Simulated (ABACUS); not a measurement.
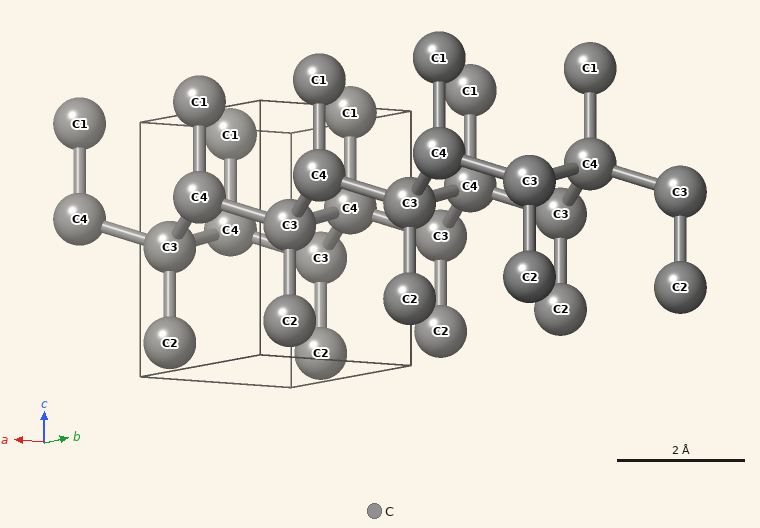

*The input geometry (ball-and-stick view of the cell of the calculation, repeated 2 × 4 × 1, seen at an oblique angle; atoms are numbered from 1 in the order of the input). An atom can appear more than once, as a periodic image.*

Near neighbours in the periodic cell (some may lie outside the picture): C has 4 C at 1.54 Å.

Geometry relaxation of C (part 1 of 2)

System: C (4 atoms in the cell).
Method: Kohn-Sham DFT of a periodic cell, PBEsol with D3, PseudoDojo NC SR 0.4.1 PBE standard, no spin polarisation (ABACUS 3.10.1).

The structure derives from an entry of the Crystallography Open Database. It belongs to a series of runs on one base structure; here: dispersion = D3.

**The input**
```python
"""Relaxation by an ASE optimiser with ABACUS as a small file-based calculator."""
import re
import subprocess
import spglib
from ase import Atoms
import numpy as np
from ase.calculators.calculator import Calculator, all_changes
from ase.filters import FrechetCellFilter
from ase.io import read
from ase.optimize import FIRE
from ase.stress import full_3x3_to_voigt_6_stress
from ase.units import Bohr, GPa

atoms = read("C.cif")
cell, frac, numbers = spglib.standardize_cell((atoms.cell[:], atoms.get_scaled_positions(), atoms.numbers), to_primitive=True, symprec=1e-4)
atoms = Atoms(numbers=numbers, cell=cell, scaled_positions=frac, pbc=True)  # the primitive cell
atoms = atoms[(-atoms.numbers).argsort(kind="stable")]  # ABACUS lists atoms element by element
pseudo = {'C': 'C.upf'}
orbital = {}
magmoms = None
kmesh = [8, 8, 5]
params = {
    'suffix': 'C',
    'calculation': 'scf',
    'basis_type': 'pw',
    'pseudo_dir': './',
    'symmetry': 1,
    'dft_functional': 'pbesol',
    'ecutwfc': 82,
    'pseudo_rcut': 7,
    'nspin': 1,
    'nbands': 12,
    'ks_solver': 'dav',
    'smearing_method': 'fd',
    'smearing_sigma': 0.00367493,
    'scf_thr': 1e-08,
    'scf_nmax': 100,
    'mixing_type': 'broyden',
    'mixing_beta': 0.7,
    'cal_force': 1,
    'cal_stress': 1,
    'vdw_method': 'd3_0',
    'kpar': 4,
}


def write_input(atoms):
    symbols = atoms.get_chemical_symbols()
    elements = list(dict.fromkeys(symbols))
    lines = ["ATOMIC_SPECIES"] + [f"{e} {atoms.get_masses()[symbols.index(e)]:.4f} {pseudo[e]}" for e in elements]
    if orbital:
        lines += ["", "NUMERICAL_ORBITAL"] + [orbital[e] for e in elements]
    lines += ["", "LATTICE_CONSTANT", f"{1 / Bohr:.10f}", "", "LATTICE_VECTORS"]
    lines += [" ".join(f"{x:.10f}" for x in v) for v in atoms.cell]
    lines += ["", "ATOMIC_POSITIONS", "Direct"]
    for e in elements:
        lines += ["", e, "0.0", str(symbols.count(e))]
        for i, p in enumerate(atoms.get_scaled_positions(wrap=False)):
            if symbols[i] == e:
                mag = "" if magmoms is None else " mag " + " ".join(str(x) for x in (magmoms[i] if isinstance(magmoms[i], list) else [magmoms[i]]))
                lines.append(" ".join(f"{x:.10f}" for x in p) + " 1 1 1" + mag)
    open("STRU", "w").write("\n".join(lines) + "\n")
    open("KPT", "w").write("K_POINTS\n0\nGamma\n%d %d %d 0 0 0\n" % tuple(kmesh))
    open("INPUT", "w").write("INPUT_PARAMETERS\n" + "".join(f"{k:<20s}{v}\n" for k, v in params.items()))


class Abacus(Calculator):
    implemented_properties = ["energy", "free_energy", "forces", "stress"]

    def calculate(self, atoms=None, properties=("energy",), system_changes=all_changes):
        super().calculate(atoms, properties, system_changes)
        write_input(self.atoms)
        subprocess.run(['mpirun', '-np', '4', 'abacus'], check=True)
        log = open("OUT.C/running_scf.log").read()
        if "charge density convergence is achieved" not in log:
            raise RuntimeError("SCF not converged")
        rows = lambda title, n: np.array([l.split()[-3:] for l in log.split(title)[-1].split("\n")[2:2 + n]], float)
        energy = float(re.findall(r"FINAL_ETOT_IS (\S+)", log)[-1])
        stress = -rows("TOTAL-STRESS", 3) / 10 * GPa  # ABACUS prints kbar, compression positive
        self.results = dict(energy=energy, free_energy=energy, forces=rows("TOTAL-FORCE", len(self.atoms)), stress=full_3x3_to_voigt_6_stress(stress))


atoms.calc = Abacus()
opt = FIRE(FrechetCellFilter(atoms), logfile="opt.log", trajectory="relax.traj")
print("optimiser converged:", opt.run(fmax=0.02, steps=60))
```

**File C.cif**
```
data_C
_cell_length_a 2.52210000
_cell_length_b 2.52210000
_cell_length_c 4.11860000
_cell_angle_alpha 90.00000000
_cell_angle_beta 90.00000000
_cell_angle_gamma 120.00000000
_space_group_name_H-M_alt 'P6_3/mmc'
_space_group_name_Hall '-P 6c 2c'
_space_group_IT_number 194
loop_
_space_group_symop_operation_xyz
'x,y,z'
'-x,-y,-z'
'x-y,x,z+1/2'
'-x+y,-x,-z+1/2'
'-y,x-y,z'
'y,-x+y,-z'
'-x,-y,z+1/2'
'x,y,-z+1/2'
'-x+y,-x,z'
'x-y,x,-z'
'y,-x+y,z+1/2'
'-y,x-y,-z+1/2'
'-y,-x,-z+1/2'
'y,x,z+1/2'
'-x,-x+y,-z'
'x,x-y,z'
'-x+y,y,-z+1/2'
'x-y,-y,z+1/2'
'y,x,-z'
'-y,-x,z'
'x,x-y,-z+1/2'
'-x,-x+y,z+1/2'
'x-y,-y,-z'
'-x+y,y,z'
loop_
_atom_site_label
_atom_site_type_symbol
_atom_site_symmetry_multiplicity
_atom_site_Wyckoff_symbol
_atom_site_fract_x
_atom_site_fract_y
_atom_site_fract_z
_atom_site_occupancy
C1 C 4 f 0.6666666667 0.3333333333 0.9375000000 1
```

**File INPUT**
```
INPUT_PARAMETERS
suffix              C
calculation         scf
basis_type          pw
pseudo_dir          ./
symmetry            1
dft_functional      pbesol
ecutwfc             82
pseudo_rcut         7
nspin               1
nbands              12
ks_solver           dav
smearing_method     fd
smearing_sigma      0.00367493
scf_thr             1e-08
scf_nmax            100
mixing_type         broyden
mixing_beta         0.7
cal_force           1
cal_stress          1
vdw_method          d3_0
kpar                4
```

**File STRU**
```
ATOMIC_SPECIES
C 12.0110 C.upf

LATTICE_CONSTANT
1.8897261258

LATTICE_VECTORS
2.4956438889 -0.0000000000 0.0000000000
-1.2478219444 2.1612910066 0.0000000000
0.0000000000 0.0000000000 4.1564542716

ATOMIC_POSITIONS
Direct

C
0.0
4
0.6666666667 0.3333333333 0.9372124095 1 1 1
0.3333333333 0.6666666667 0.0627875905 1 1 1
0.3333333333 0.6666666667 0.4372124095 1 1 1
0.6666666667 0.3333333333 0.5627875905 1 1 1
```

**File KPT**
```
K_POINTS
0
Gamma
8 8 5 0 0 0
```

Launch command:
```bash
OMP_NUM_THREADS=1 python run_abacus.py > log
```

**Output**
```
ABACUS v3.10.1

               Atomic-orbital Based Ab-initio Computation at UStc

 ------------------------------------------------------------------------------------

 READING GENERAL INFORMATION
                           global_out_dir = OUT.C/
                           global_in_card = INPUT
                               pseudo_dir = ./
                              orbital_dir =
                                    DSIZE = 4
                                    GSIZE = 1

 READING UNITCELL INFORMATION
                                    ntype = 1
                  lattice constant (Bohr) = 1.88973
              lattice constant (Angstrom) = 1

 READING ATOM TYPE 1
                               atom label = C
                      L=0, number of zeta = 1
                      L=1, number of zeta = 1
                      L=2, number of zeta = 1
             number of atom for this type = 4

                        TOTAL ATOM NUMBER = 4
DIRECT COORDINATES
    atom                   x                   y                   z     mag                  vx                  vy                  vz
taud_C1            0.6666666667        0.3333333333        0.9372124095  0.0000        0.0000000000        0.0000000000        0.0000000000
taud_C2            0.3333333333        0.6666666667        0.0627875905  0.0000        0.0000000000        0.0000000000        0.0000000000
taud_C3            0.3333333333        0.6666666667        0.4372124095  0.0000        0.0000000000        0.0000000000        0.0000000000
taud_C4            0.6666666667        0.3333333333        0.5627875905  0.0000        0.0000000000        0.0000000000        0.0000000000

                          Volume (Bohr^3) = 151.292
                             Volume (A^3) = 22.4191

 Lattice vectors: (Cartesian coordinate: in unit of a_0)
             +2.49564                  -0                  +0
             -1.24782            +2.16129                  +0
                   +0                  +0            +4.15645
 Reciprocal vectors: (Cartesian coordinate: in unit of 2 pi/a_0)
            +0.400698           +0.231343                  -0
                   +0           +0.462686                  -0
                   -0                  -0            +0.24059
 The esolver type has been set to : ksdft_pw

                PAO radial cut off (Bohr) = 7

 Read in pseudopotential file is C.upf
                     pseudopotential type = NC
          exchange-correlation functional = PBE
                 nonlocal core correction = 1
                        valence electrons = 4
                                     lmax = 1
                           number of zeta = 2
                     number of projectors = 4
                           L of projector = 0
                           L of projector = 0
                           L of projector = 1
                           L of projector = 1
 XC functional updated to : pbesol
          exchange-correlation functional = PBESOL
     initial pseudo atomic orbital number = 16

 SETUP THE ELECTRONS NUMBER
             electron number of element C = 4
       total electron number of element C = 16
            AUTOSET number of electrons:  = 16
                           occupied bands = 8
                                   NBANDS = 12
                                   NLOCAL = 36

 SETUP THE PLANE WAVE BASIS
 energy cutoff for charge/potential (unit:Ry) = 328
            fft grid for charge/potential = [ 27, 27, 45 ]
                        fft grid division = [ 1, 1, 1 ]
        big fft grid for charge/potential = [ 27, 27, 45 ]
                                     nbxx = 32805
                                     nrxx = 32805

 SETUP PLANE WAVES FOR CHARGE/POTENTIAL
                    number of plane waves = 15183
                         number of sticks = 499

 PARALLEL PW FOR CHARGE/POTENTIAL
     PROC   COLUMNS(POT)             PW
        1            499          15183
 --------------- sum -------------------
        1            499          15183
                            number of |g| = 794
                                  max |g| = 29.6081
                                  min |g| = 0

----------- Double Check Mixing Parameters Begin ------------
mixing_type: broyden
mixing_beta: 0.7
mixing_gg0: 1
mixing_gg0_min: 0.1
mixing_ndim: 8
----------- Double Check Mixing Parameters End ------------

 LATTICE VECTORS: (CARTESIAN COORDINATE: IN UNIT OF A0)
             +2.49564                  -0                  +0
             -1.24782            +2.16129                  +0
                   +0                  +0            +4.15645
                       right hand lattice = 1
                                   NORM_A = 2.49564
                                   NORM_B = 2.49564
                                   NORM_C = 4.15645
                           ALPHA (DEGREE) = 90
                           BETA  (DEGREE) = 90
                           GAMMA (DEGREE) = 120

 The lattice vectors have been changed (STRU_SIMPLE.cif)

(for optimal symmetric configuration:)
                             BRAVAIS TYPE = 4
                     BRAVAIS LATTICE NAME = 04. Hexagonal cell
                                    ibrav = 4
                                    IBRAV = 4
                                  BRAVAIS = HEXAGONAL CELL
                       LATTICE CONSTANT A = 2.49564
                                C/A RATIO = 1.66548
Original cell was already a primitive cell.
                        ROTATION MATRICES = 24
              PURE POINT GROUP OPERATIONS = 12
                   SPACE GROUP OPERATIONS = 24
                                       C2 = 3
                                       C3 = 2
                                       C4 = 0
                                       C6 = 0
                                       S1 = 3
                                       S3 = 0
                                       S4 = 0
                                       S6 = 2
                              POINT GROUP = D_3d
                                       C2 = 7
                                       C3 = 2
                                       C4 = 0
                                       C6 = 2
                                       S1 = 7
                                       S3 = 2
                                       S4 = 0
                                       S6 = 2
               POINT GROUP IN SPACE GROUP = D_6h

 SETUP K-POINTS
                                    nspin = 1
                   Input type of k points = Monkhorst-Pack(Gamma)
                                   nkstot = 320
                       right hand lattice = 1
(for reciprocal lattice: )
                             BRAVAIS TYPE = 4
                     BRAVAIS LATTICE NAME = 04. Hexagonal cell
                                    ibrav = 4
                       right hand lattice = 1
(for k-lattice: )
                             BRAVAIS TYPE = 4
                     BRAVAIS LATTICE NAME = 04. Hexagonal cell
                                    ibrav = 4
                       right hand lattice = 1
                        ROTATION MATRICES = 24
                               nkstot_ibz = 30
K-POINTS REDUCTION ACCORDING TO SYMMETRY
     IBZ    DIRECT_X    DIRECT_Y    DIRECT_Z  WEIGHT  ibz2bz
       1  0.00000000  0.00000000  0.00000000  0.0031       0
       2 -0.12500000  0.12500000  0.00000000  0.0187       1
       3 -0.25000000  0.25000000  0.00000000  0.0187       2
       4 -0.37500000  0.37500000  0.00000000  0.0187       3
       5  0.50000000  0.50000000  0.00000000  0.0094       4
       6 -0.12500000  0.25000000  0.00000000  0.0187       9
       7 -0.25000000  0.37500000  0.00000000  0.0375      10
       8  0.50000000  0.37500000  0.00000000  0.0375      11
       9  0.50000000  0.25000000  0.00000000  0.0187      18
      10  0.37500000  0.37500000  0.00000000  0.0187      19
      11  0.00000000  0.00000000  0.20000000  0.0063      64
      12 -0.12500000  0.12500000  0.20000000  0.0375      65
      13 -0.25000000  0.25000000  0.20000000  0.0375      66
      14 -0.37500000  0.37500000  0.20000000  0.0375      67
      15  0.50000000  0.50000000  0.20000000  0.0187      68
      16 -0.12500000  0.25000000  0.20000000  0.0375      73
      17 -0.25000000  0.37500000  0.20000000  0.0750      74
      18  0.50000000  0.37500000  0.20000000  0.0750      75
      19  0.50000000  0.25000000  0.20000000  0.0375      82
      20  0.37500000  0.37500000  0.20000000  0.0375      83
      21  0.00000000  0.00000000  0.40000000  0.0063     128
      22 -0.12500000  0.12500000  0.40000000  0.0375     129
      23 -0.25000000  0.25000000  0.40000000  0.0375     130
      24 -0.37500000  0.37500000  0.40000000  0.0375     131
      25  0.50000000  0.50000000  0.40000000  0.0187     132
      26 -0.12500000  0.25000000  0.40000000  0.0375     137
      27 -0.25000000  0.37500000  0.40000000  0.0750     138
      28  0.50000000  0.37500000  0.40000000  0.0750     139
      29  0.50000000  0.25000000  0.40000000  0.0375     146
      30  0.37500000  0.37500000  0.40000000  0.0375     147

                               nkstot now = 30
[... K-POINTS DIRECT COORDINATES: 30 rows ...]

           k-point number in this process = 8
       minimum distributed K point number = 7
[... stars of the k points ...]

[... K-POINTS CARTESIAN COORDINATES: 8 rows ...]

[... K-POINTS DIRECT COORDINATES: 8 rows ...]

 SETUP PLANE WAVES FOR WAVE FUNCTIONS
     energy cutoff for wavefunc (unit:Ry) = 82
              fft grid for wave functions = [ 27, 27, 45 ]
                    number of plane waves = 2839
                         number of sticks = 163

 PARALLEL PW FOR WAVE FUNCTIONS
     PROC   COLUMNS(POT)             PW
        1            163           2839
 --------------- sum -------------------
        1            163           2839

 SETUP NONLOCAL PSEUDOPOTENTIALS IN PLANE WAVE BASIS
 C non-local projectors:
 projector 1 L=0
 projector 2 L=0
 projector 3 L=1
 projector 4 L=1
      TOTAL NUMBER OF NONLOCAL PROJECTORS = 32

 Init Non-Local PseudoPotential table :
 Init Non-Local-Pseudopotential done.

                                     npwx = 1914

 Make real space PAO into reciprocal space.
       max mesh points in Pseudopotential = 701
     dq(describe PAO in reciprocal space) = 0.01
                                    max q = 1091

 number of pseudo atomic orbitals for C is 2
WARNING: norm of atomic wavefunction # 1 of atomic type C is 0.999989, renormalized
WARNING: norm of atomic wavefunction # 2 of atomic type C is 0.999518, renormalized

 -------------------------------------------
 SELF-CONSISTENT
 -------------------------------------------

DFT-D3 Dispersion correction parameters autoset
----------------------------------
 Parameters  Original   Autoset
----------------------------------
         s6    default     1.0000
         s8    default     0.6120
         a1    default     1.3450
         a2    default     1.0000
----------------------------------
XC functional: pbesol
                                 init_chg = atomic

 PW ALGORITHM --------------- ION=   1  ELEC=   1--------------------------------

 Density error is 0.226873275564
                          Error Threshold = 0.01
----------------------------------------------------------
     Energy           Rydberg                 eV
----------------------------------------------------------
 E_KohnSham     -48.0322387873       -653.5121352039
 E_Harris       -47.1193977716       -641.0922960219
 E_Fermi        1.0659823299         14.5034336539
----------------------------------------------------------

 PW ALGORITHM --------------- ION=   1  ELEC=   2--------------------------------

 Density error is 0.00882758878258
                          Error Threshold = 0.00141795797227
----------------------------------------------------------
     Energy           Rydberg                 eV
----------------------------------------------------------
 E_KohnSham     -48.0455954406       -653.6938617943
 E_Harris       -47.8440711368       -650.9519829780
 E_Fermi        1.1296637495         15.3698638174
```
